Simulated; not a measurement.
# Valence photoemission of TaSe₂: which shell makes which peak

TaSe₂ (space group P6̄m2, No. 187); a = 3.474 Å and c = 26.901 Å. Calculated with the LDA functional (a plane-wave cutoff of 420 eV and 12 × 12 × 2 k-points); the density of states was taken on 18 × 18 × 2 k-points. Each shell's density of states is weighted with its atomic cross section and its angular factor (unpolarised light, analyser at 45°) and broadened (Gaussian of 0.45 eV, Lorentzian of 0.2 eV growing by 0.03 eV per eV of depth).

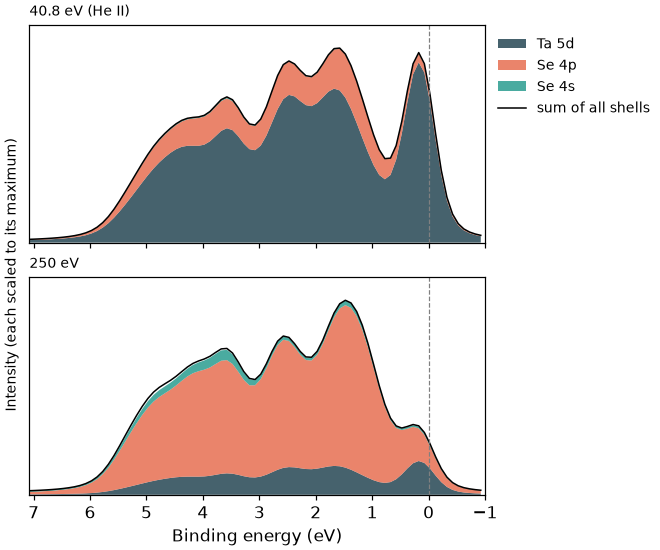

At 40.8 eV the plotted intensity is mainly Ta 5d (81 %) with Se 4p (19 %). At 250 eV the plotted intensity is mostly Se 4p (78 %) with Ta 5d (17 %). The share of Se 4p grows the most on going to the higher photon energy. Between 40.8 and 250 eV the cross section per electron falls by a factor of 260 for Ta 5d and of 11 for Se 4p. Another strong line lies outside the plot: Se 4s at 12.5 eV (with 250 eV photons).

Measured spectra hold satellites and a background too, and their peaks are shifted by self-energy effects. Spin–orbit coupling is left out; with Ta it would split and shift some states. This is not the usual form of TaSe₂, which has the space group P6₃/mmc.

Run time: 3.3 min on 2 threads of Arm Neoverse V2, shared host (SCF, fields at the nuclei and DOS, LDA, TaSe2, 12 atoms, k-mesh 12×12×2, cutoff 420 eV, dense mesh 18×18×2).
